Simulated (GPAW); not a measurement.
# Near-edge structure at the S K edge of Cu2S (I4_1/amd), part 2 of 2

What does one-electron theory with a core hole give for the S K edge of Cu2S (I4_1/amd)?

GPAW 26.7.0; X-ray absorption from dipole matrix elements to empty bands, plane-wave PAW LDA.

So far. Step 2 (The field without a hole): The mesh shows no gap, so the system is treated as a metal and the core electron is put at the Fermi level (neutral cell). Step 3 (Spectrum without a core hole, S atom 5): Main maxima below 24 eV (height): 3.0 eV (1.99), 6.1 eV (1.34) and 10.9 eV (1.00). A K edge sees empty p states on the absorber.

## Step 5: Spectrum with XCH, S atom 5

The holes are 7.0 Å apart. In GPAW the data set carries the hole's charge, so charge=0 means a charged cell and charge=-1 a neutral one. The excited electron is kept in the cell, where it fills the lowest empty states and screens the hole. After the field has converged, empty bands are computed with the density fixed and the dipole matrix elements are summed.

xas.py reads:

```python
import numpy as np
from ase import Atoms
from ase.parallel import parprint, paropen
from gpaw import GPAW, PW, FermiDirac, Mixer, MixerDif, setup_paths
from gpaw.test import gen
setup_paths.insert(0, '.')
gen('S', name='fch1s', xcname='LDA', corehole=(1, 0, 1), write_xml=True)
from gpaw.mpi import world
world.barrier()

atoms = Atoms('Cu12S6',
    cell=[[0, 7.00623224, 0],
     [7.00623224, 0, 0],
     [-3.50311612, -3.50311612, -5.70853839]],
    scaled_positions=[[0.375, 0.625, 0.75],
     [0.04166667, 0.29166667, 0.08333333],
     [0.70833333, 0.95833333, 0.41666667],
     [0.20833333, 0.95833333, 0.91666667],
     [0.875, 0.625, 0.25],
     [0.54166667, 0.29166667, 0.58333333],
     [0.375, 0.125, 0.75],
     [0.04166667, 0.79166667, 0.08333333],
     [0.70833333, 0.45833333, 0.41666667],
     [0.70833333, 0.95833333, 0.91666667],
     [0.375, 0.625, 0.25],
     [0.04166667, 0.29166667, 0.58333333],
     [0.83333333, 0.83333333, 0.66666667],
     [0.5, 0.5, 0],
     [0.16666667, 0.16666667, 0.33333333],
     [0.91666667, 0.41666667, 0.83333333],
     [0.58333333, 0.08333333, 0.16666667],
     [0.25, 0.75, 0.5]],
    pbc=True)
atoms.calc = calc = GPAW(legacy_gpaw=True, mode=PW(430, force_complex_dtype=True), xc='LDA', setups={12: 'fch1s'},
    kpts={'size': (3, 3, 3), 'gamma': True}, occupations=FermiDirac(0.1),
    charge=-1, mixer=Mixer(0.1, 5, 50), maxiter=150,
    convergence={'density': 0.0001, 'eigenstates': 1e-6}, txt='scf.txt')
energy = atoms.get_potential_energy() + calc.get_reference_energy()
ef = calc.get_fermi_level()
out = dict(energy=energy, fermi=ef, forces=atoms.get_forces().tolist())
parprint(f'all-electron energy {energy:.4f} eV, Fermi level {ef:.4f} eV')
ev = np.array([[calc.get_eigenvalues(k, s) for k in range(len(calc.get_ibz_k_points()))] for s in range(calc.get_number_of_spins())])
out['homo'], out['lumo'], out['counts'] = ev[ev < ef].max(), ev[ev > ef].min(), sorted(set((ev < ef).sum((0, 2)).tolist()))
out['filled'] = (ev[:, 0] < ef).sum(1).tolist()

from ase.units import Ha
from gpaw.xas import dipole_matrix_elements
nb = int(calc.get_number_of_electrons() / 2) + 169
top, nb = nb, nb + 8 + nb // 12
nscf = calc.fixed_density(kpts={'size': (4, 4, 4), 'gamma': True}, nbands=nb,
    convergence={'bands': top, 'eigenstates': 5e-3}, maxiter=60, txt='nscf.txt')
cell = atoms.cell.array
ops = [cell.T @ U.T @ np.linalg.inv(cell.T) for U in nscf.wfs.kd.symmetry.op_scc]
E = np.arange(-6, 34, 0.1)
fwhm = np.interp(E, [4, 25], [0.9, 3.5])
Y, X, zero, highest = 0, 0, 1e9, 1e9
for spin in range(nscf.get_number_of_spins()):
    wfs = nscf.wfs
    mine = wfs.bd.get_slice()  # this rank's bands
    A = dipole_matrix_elements(wfs.setups[12])
    eps = np.zeros((wfs.kd.nibzkpts, nb))
    d = np.zeros((3, A.shape[1], wfs.kd.nibzkpts, nb), complex)
    for kpt in wfs.kpt_u:
        if kpt.s == spin and 12 in kpt.P_ani:
            eps[kpt.k, mine] = kpt.eps_n * Ha
            d[:, :, kpt.k, mine] = (kpt.weight * wfs.nspins / 2) ** 0.5 * np.inner(A, kpt.P_ani[12])
    world.sum(eps)
    world.sum(d)
    T = np.einsum('amkn,bmkn->abkn', d, d.conj()).real
    T = sum(np.einsum('ai,ijkn,bj->abkn', R, T, R) for R in ops) / len(ops)
    empty = eps > ef
    zero, highest = min(zero, eps[empty].min()), min(highest, eps[:, top - 1].min())
    lines = [(eps, T, empty)] if spin == 0 else lines + [(eps, T, empty)]
for eps, T, empty in lines:
    f = np.einsum('aakn->akn', T).reshape(3, -1)
    x = eps.ravel() - zero
    w = np.interp(x, E, fwhm) / 2.35482
    g = np.exp(-0.5 * ((E[:, None] - x) / w) ** 2) / (w * (2 * np.pi) ** 0.5)
    Y = Y + (f * empty.ravel()) @ g.T
    X = X + (f * ~empty.ravel()) @ g.T
out.update(E=E.round(2).tolist(), xas=Y.tolist(), xes=X.tolist(), zero=zero, valid=highest - zero, nk=len(eps), nb=nb)
for i in range(0, len(E), 10):
    parprint(f'{E[i]:7.2f}', *(f'{v:10.3e}' for v in Y[:, i]))
import json
with paropen('out.json', 'w') as f:
    json.dump(out, f)
```

Started as:

```sh
> OMP_NUM_THREADS=1 mpirun -n 4 gpaw python xas.py
```

Numbers of over 12 decimals in the logs are rounded to 6 here.

The program printed:

```text
Input parameters:
  charge: -1
  convergence: {density: 0.0001,
                eigenstates: 1e-06}
  kpts: {gamma: True,
         size: (3, 3, 3)}
  maxiter: 150
  mixer: {backend: pulay,
          beta: 0.1,
          method: separate,
          nmaxold: 5,
          weight: 50}
  mode: {ecut: 430.0,
         force_complex_dtype: True,
         name: pw}
  occupations: {fixmagmom: False,
                name: fermi-dirac,
                width: 0.1}
  setups: {12: fch1s}

Initialize ...

[... PAW data sets ...]

Reference energy: -601875.638364  # eV

Spin-paired calculation

[... convergence settings ...]
Symmetries present (total): 4
  [... symmetry matrices ...]

27 k-points: 3 x 3 x 3 Monkhorst-Pack grid
8 k-points in the irreducible part of the Brillouin zone
       k-points in crystal coordinates                weights
   0:     0.00000000    0.00000000    0.00000000          1/27
   1:     0.00000000    0.00000000    0.33333333          2/27
   2:     0.00000000    0.33333333    0.00000000          4/27
   3:     0.00000000    0.33333333    0.33333333          2/27
   4:     0.33333333    0.00000000    0.00000000          4/27
   5:     0.33333333    0.00000000    0.33333333          2/27
   6:     0.33333333    0.33333333   -0.33333333          4/27
   7:     0.33333333    0.33333333    0.33333333          8/27

Wave functions: Plane wave expansion
  Cutoff energy: 430.000 eV
  Number of coefficients (min, max): 5655, 5684
  Pulay-stress correction: 0.000000 eV/Ang^3 (de/decut=0.000000)
  Using FFTW library
  Wavefunction extrapolation:
    Improved wavefunction reuse through dual PAW basis

Occupation numbers: Fermi-Dirac:
  width: 0.1000  # eV

Eigensolver
   Davidson(niter=2)

Densities:
  Coarse grid: 40*40*40 grid
  Fine grid: 80*80*80 grid
  Total Charge: 0.000000

Density mixing:
  Method: separate
  Backend: pulay
  Linear mixing parameter: 0.1
  old densities: 5
  Width of damping distribution: 1.1
  Damping of long wavelength oscillations: 50

[... Hamiltonian set-up ...]
Number of atoms: 18
Number of atomic orbitals: 132
Number of bands in calculation: 106
Number of valence electrons: 169
Bands to converge: occupied

... initialized

Initializing position-dependent things.

Density initialized from atomic densities
Creating initial wave functions:
  106 bands from LCAO basis set

                       S Cu
               S

                 CuCu Cu Cu Cu
             S         S
              Cu     S

        Cu Cu    Cu   Cu

                    Cu

Atomic positions and initial magnetic moments

Positions:
   0 Cu     1.751558    0.000000   -4.281404    ( 0.0000,  0.0000,  0.0000)
   1 Cu     1.751558    0.000000   -0.475712    ( 0.0000,  0.0000,  0.0000)
   2 Cu     5.254674    3.503116   -2.378558    ( 0.0000,  0.0000,  0.0000)
   3 Cu     3.503116   -1.751558   -5.232827    ( 0.0000,  0.0000,  0.0000)
   4 Cu     3.503116    5.254674   -1.427135    ( 0.0000,  0.0000,  0.0000)
   5 Cu     0.000000    1.751558   -3.329981    ( 0.0000,  0.0000,  0.0000)
   6 Cu    -1.751558    0.000000   -4.281404    ( 0.0000,  0.0000,  0.0000)
[...]
15 S      0.000000    3.503116   -4.757115    ( 0.0000,  0.0000,  0.0000)
  16 S     -0.000000    3.503116   -0.951423    ( 0.0000,  0.0000,  0.0000)
  17 S      3.503116    0.000000   -2.854269    ( 0.0000,  0.0000,  0.0000)

Unit cell:
           periodic     x           y           z      points  spacing
  1. axis:    yes    0.000000    7.006232    0.000000    40     0.1493
  2. axis:    yes    7.006232    0.000000    0.000000    40     0.1493
  3. axis:    yes   -3.503116   -3.503116   -5.708538    40     0.1427

  Lengths:   7.006232   7.006232   7.558509
  Angles:  117.611026 117.611026  90.000000

Effective grid spacing dv^(1/3) = 0.1636

iter:   1  -109.585918
iter:   2   -97.931745   -0.58  -1.19
iter:   3   -94.609390   -0.93  -1.44
iter:   4   -94.347936   -1.94  -1.66
iter:   5   -94.138319   -2.31  -1.73
iter:   6   -94.171836   -1.86  -1.98
iter:   7   -94.009738   -2.69  -2.36
iter:   8   -94.000610   -3.07  -2.78
iter:   9   -93.998834c  -3.79  -2.86
iter:  10   -93.998083c  -4.36  -3.25
iter:  11   -93.997625c  -4.89  -3.43
iter:  12   -93.997620c  -5.13  -3.48
iter:  13   -93.997580c  -5.63  -3.62
iter:  14   -93.997594c  -6.41c -3.73
iter:  15   -93.997596c  -6.28c -3.87
iter:  16   -93.997592c  -6.59c -4.10c

Converged after 16 iterations.

Dipole moment: (7.130724, -7.377739, -0.095582) |e|*Ang

Energy contributions relative to reference atoms: (reference = -601875.638364)

Kinetic:        -75.972996
Potential:      +45.210461
External:        +0.000000
XC:             -64.322532
Entropy (-ST):   -0.070222
Local:           +1.122586
SIC:             +0.000000
--------------------------
Free energy:    -94.032703
Extrapolated:   -93.997592

Showing only first 2 kpts
 Kpt  Band  Eigenvalues  Occupancy
  0    82      5.22047    2.00000
  0    83      5.51542    1.99999
  0    84      6.15087    1.99190
  0    85      6.49762    1.76929

  1    82      5.37032    2.00000
  1    83      5.37032    2.00000
  1    84      6.43037    1.87520
[...]
Fermi level: 6.70134

No gap
No difference between direct/indirect transitions

Forces in eV/Ang:
  0 Cu    0.01767    0.00000   -0.02165
  1 Cu    0.09956    0.00000   -0.22831
  2 Cu    0.36515    0.00000    0.40467
  3 Cu    0.00000    0.36515   -0.40467
  4 Cu    0.00000    0.09956    0.22830
  5 Cu    0.00000    0.01768    0.02165
  6 Cu   -0.01767    0.00000   -0.02165
[...]
15 S     0.00000    0.00000    0.14324
 16 S     0.00000    0.00000    0.00002
 17 S     0.00000    0.00000   -0.14323
Scalar-relativistic atomic LDA calculation for S (Sulfur, Z=16)
Core hole in 1s state (1s occupation: 1.0)
450 radial gridpoints.
|------------------------------------------------|
|------------------------------------------------|
[... the atom generator's iteration count ...]

Energy contributions:
-------------------------
Kinetic:     +307.027779
XC:           -20.036781
Potential:   -593.463960
-------------------------
Total:       -306.472962

state      eigenvalue         ekin         rmax
-----------------------------------------------
1s^1.0 :   -94.587655   125.271961        0.063
2s^2.0 :    -9.346963    20.537295        0.374
2p^6.0 :    -7.528664    20.376522        0.303
3s^2.0 :    -1.141348     3.532854        1.290
3p^4.0 :    -0.722112     2.839097        1.384
-----------------------------------------------
(units: Bohr and Hartree)

Generating PAW setup
Kinetic energy of the core from tauc = 289.375410
Cutoffs:
rc(s)=1.840
rc(p)=1.850
rc(d)=1.700
rc(vbar)=1.720
rc(comp)=1.430
rc(nct)=1.850

Kinetic energy of the core states: 288.605682
Charge: 1.0
Core electrons: 9.0
Valence electrons: 6.0
Pseudo-core charge: 0.024693
Shape function alpha=4.890
Pseudo-electron charge 6.344591
state    eigenvalue         norm
--------------------------------
3s(2) :    -1.141348     1.235204
*s    :    -0.141348
3p(4) :    -0.722112     0.962372
*p    :     0.277888
*d    :     0.000000
--------------------------------

Diagonalizing with gridspacing h=0.050

state   all-electron     PAW
-------------------------------
3s:      -1.141348    -1.142157
3p:      -0.722112    -0.722797
*d:                   -0.153507
*f:                   -0.016109
-------------------------------
<dir> UserWarning: Initial realspace grid (35,35,40) inconsistent with symmetries.
  warnings.warn(
<dir> UserWarning: Using symmetrized grid: (40,40,40).

  warnings.warn('Using symmetrized grid: ({},{},{}).\n'.format(*N_c))
<dir> UserWarning: Initial realspace grid (35,35,40) inconsistent with symmetries.
  warnings.warn(
<dir> UserWarning: Initial realspace grid (35,35,40) inconsistent with symmetries.
  warnings.warn(
<dir> UserWarning: Initial realspace grid (35,35,40) inconsistent with symmetries.
  warnings.warn(
<dir> UserWarning: Using symmetrized grid: (40,40,40).

  warnings.warn('Using symmetrized grid: ({},{},{}).\n'.format(*N_c))
<dir> UserWarning: Using symmetrized grid: (40,40,40).

  warnings.warn('Using symmetrized grid: ({},{},{}).\n'.format(*N_c))
<dir> UserWarning: Using symmetrized grid: (40,40,40).

  warnings.warn('Using symmetrized grid: ({},{},{}).\n'.format(*N_c))
all-electron energy -601969.6360 eV, Fermi level 6.7013 eV
[...]
31.00  2.439e-06  2.439e-06  2.178e-06
  32.00  2.445e-06  2.445e-06  2.106e-06
  33.00  2.335e-06  2.335e-06  1.983e-06
```

It took 2.9 min on 4 MPI ranks of Intel Xeon Platinum 8488C (Sapphire Rapids), shared host; peak memory 0.64 GiB.

The S K spectrum, S atom 5, excited-electron core hole (neutral cell) (energy from the lowest empty level; intensity scaled to a mean of 1 over the first 20 eV; polarised curves are means over the symmetry-equivalent atoms):

| E (eV) | isotropic | ε ⊥ c | ε ∥ c |
| --- | --- | --- | --- |
| -2.0 | 0.00 | 0.00 | 0.00 |
| -0.5 | 0.06 | 0.07 | 0.03 |
| 1.0 | 1.56 | 1.70 | 1.29 |
| 2.5 | 1.79 | 1.22 | 2.93 |
| 4.0 | 0.66 | 0.45 | 1.09 |
| 5.5 | 1.41 | 1.55 | 1.13 |
| 7.0 | 1.01 | 1.01 | 1.01 |
| 8.5 | 0.83 | 1.06 | 0.38 |
| 10.0 | 0.94 | 1.12 | 0.57 |
| 11.5 | 0.86 | 0.92 | 0.75 |
| 13.0 | 0.86 | 0.80 | 0.98 |
| 14.5 | 0.87 | 0.83 | 0.94 |
| 16.0 | 0.87 | 0.86 | 0.88 |
| 17.5 | 0.83 | 0.79 | 0.92 |
| 19.0 | 0.80 | 0.76 | 0.88 |
| 20.5 | 0.78 | 0.75 | 0.84 |
| 22.0 | 0.77 | 0.74 | 0.83 |
| 23.5 | 0.86 | 0.81 | 0.94 |
| 25.0 | 0.94 | 0.90 | 1.00 |
| 26.5 | 0.90 | 0.89 | 0.91 |
| 28.0 | 0.82 | 0.82 | 0.83 |
| 29.5 | 0.81 | 0.82 | 0.80 |
| 31.0 | 0.85 | 0.88 | 0.79 |

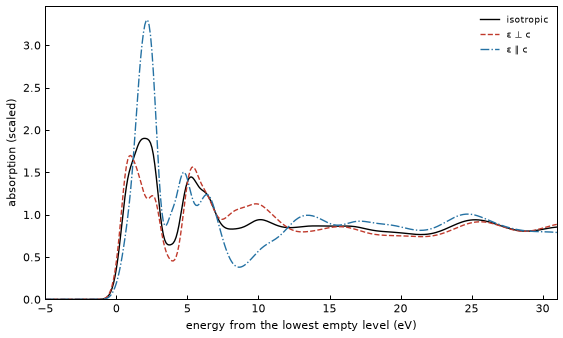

The S K edge, S atom 5, excited-electron core hole (neutral cell): main maxima at 2.0, 5.3 and 10.1 eV.

Main maxima below 24 eV (height): 2.0 eV (1.90), 5.3 eV (1.44) and 10.1 eV (0.94). 

The total-energy difference is 2474.46 eV. One term is added: -16.82 eV, since the hole is spin-paired here and a spin-polarised one costs that much less in the free atom (computed apart). The photon energy is then 2457.64 eV. The functional leaves an error in such absolute values: in the free atom LDA prices this hole 9.1 eV below PBE (computed apart), and PBE is itself good to a few eV.

## Step 6: With and without the hole

Both curves are counted from their own zero, so only the shift of weight within the empty states shows.

| E (eV) | no hole | XCH |
| --- | --- | --- |
| -2.0 | 0.00 | 0.00 |
| -1.0 | 0.00 | 0.00 |
| 0.0 | 0.15 | 0.37 |
| 1.0 | 0.82 | 1.56 |
| 2.0 | 1.32 | 1.90 |
| 3.0 | 1.99 | 1.13 |
| 4.0 | 0.90 | 0.66 |
| 5.0 | 1.00 | 1.39 |
| 6.0 | 1.34 | 1.29 |
| 7.0 | 1.28 | 1.01 |
| 8.0 | 1.08 | 0.83 |
| 9.0 | 0.92 | 0.86 |
| 10.0 | 0.94 | 0.94 |
| 11.0 | 1.00 | 0.89 |
| 12.0 | 0.93 | 0.85 |
| 13.0 | 0.87 | 0.86 |
| 14.0 | 0.84 | 0.87 |
| 15.0 | 0.84 | 0.86 |
| 16.0 | 0.86 | 0.87 |
| 17.0 | 0.86 | 0.85 |
| 18.0 | 0.84 | 0.82 |
| 19.0 | 0.82 | 0.80 |
| 20.0 | 0.78 | 0.79 |
| 21.0 | 0.76 | 0.77 |
| 22.0 | 0.75 | 0.77 |
| 23.0 | 0.75 | 0.82 |
| 24.0 | 0.77 | 0.89 |
| 25.0 | 0.84 | 0.94 |
| 26.0 | 0.88 | 0.92 |
| 27.0 | 0.88 | 0.87 |
| 28.0 | 0.84 | 0.82 |
| 29.0 | 0.81 | 0.81 |
| 30.0 | 0.79 | 0.83 |
| 31.0 | 0.80 | 0.85 |

With each curve scaled to its own mean, the area from −2 to 6 eV with the hole is 7.7 against 6.8, and the centre of weight from −1 to 20 eV moves by -0.4 eV (first and strongest maxima below 20 eV: 3.0 eV (1.99), 6.1 eV (1.34) and 10.9 eV (1.00) without the hole, 2.0 eV (1.90), 5.3 eV (1.44) and 10.1 eV (0.94) with it); the shape changes all the same, by 29 % r.m.s.

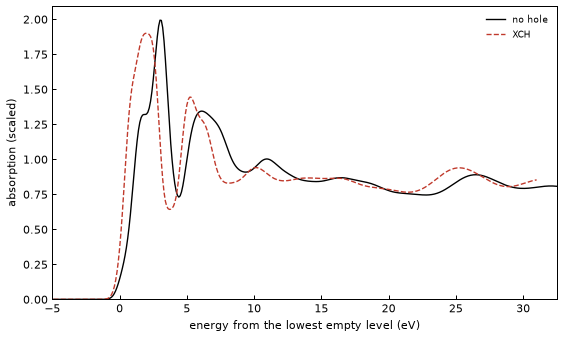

The S K edge with and without the core hole, each from its own zero; the highest intensity below 16 eV lies at 2.0 eV with the hole.

## Step 7: Summary of results

| Property | Result |
| --- | --- |
| absorber and edge | S K, atom 5 of the ground-state input (counted from 1) |
| surroundings | 4 Cu at 2.26 Å (tetrahedral, site symmetry -4m2) |
| highest intensity below 16 eV | 2.0 eV above the zero, height 1.90 |
| photon energy of the zero, with the added terms | 2457.6 eV (raw 2474.5 eV; LDA puts this hole about 9 eV below PBE, itself good to a few eV) |

**Reading.** The S K edge of atom 5, with 4 Cu at 2.26 Å (tetrahedral, site symmetry -4m2), has its highest intensity of the first 16 eV at 2.0 eV above the zero, near 2460 eV in photon energy (LDA puts this hole about 9 eV below PBE, itself good to a few eV), 1.9 times the mean level of the first 20 eV (Gaussian full width 0.9 eV up to 4 eV, rising linearly to 3.5 eV at 25 eV). With each curve scaled to its own mean, the area from −2 to 6 eV with the hole is 7.7 against 6.8, and the centre of weight from −1 to 20 eV moves by -0.4 eV (first and strongest maxima below 20 eV: 3.0 eV (1.99), 6.1 eV (1.34) and 10.9 eV (1.00) without the hole, 2.0 eV (1.90), 5.3 eV (1.44) and 10.1 eV (0.94) with it); the shape changes all the same, by 29 % r.m.s. At the S K edge of atom 5 polarisation matters most near 2.2 eV, where the curves differ by 2.1 on this scale. 1 further run of this session is left out of this account as redundant. The unit cell's mesh shows no gap over 0.35 eV. That is right for a metallic compound; for a small-gap or correlated insulator it would be the fault of the functional or of the assumed magnetic order, and the hole would be screened too well. The mesh is coarse (0.28 Å⁻¹ between points), so small maxima may be mesh ripples. Lifetime broadening is put in by hand, and intensities beyond about 20 eV depend on it and on the partial waves. The structure is a computed Materials Project entry and may be a hypothetical form.

[Banner, clock and machine lines of the logs are left out without a mark of their own.]

[Logs are printed without paths, hosts, clocks, repeated set-up lines and the standing remarks that a program may print on its own settings, such as how far it seeks lower states.]

[Hosts, paths, dates, database ids (printed as entryN), source tags and the programs' standing remarks are cut or masked in the printed files.]

[Lists of maxima count a maximum above −3 eV only where it reaches 4 % of the highest in the window and stands out from its surroundings by 2 % of it (1.5 % where it reaches 55 %); shoulders and weaker maxima are passed over, and of the rest the first, up to two pre-edge ones and the few strongest are named.]
